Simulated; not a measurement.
# EuVO₄ seen along its three axes

EuVO₄, tetragonal, space group I4₁/amd (No. 141); a = 7.440 Å and c = 6.475 Å. Cell and atoms were relaxed with RPBE.

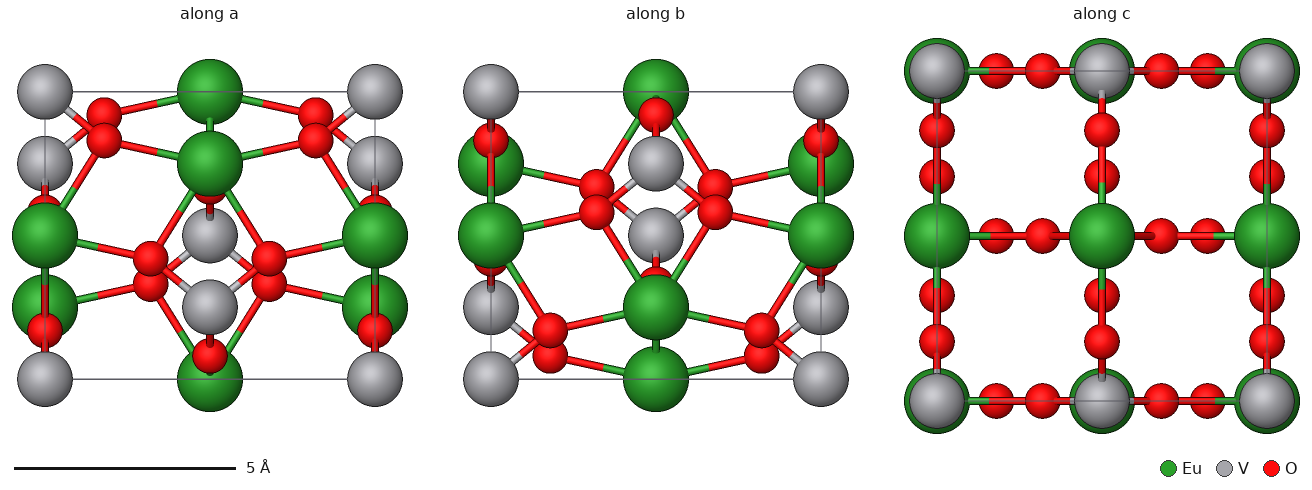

Down c the outline of the cell is a square, 7.44 Å on a side. The other two views show the cell's height c = 6.48 Å.

Atoms that lie behind one another merge in such a view: the 47 balls drawn show at 29 places down a, 29 places down b and 33 places down c.

Run time: 3.2 min on 4 threads of Arm Neoverse V2, shared host (cell relaxation, RPBE, spin-polarised, EuVO4, 12 atoms, k-mesh 6×6×6, cutoff 420 eV).
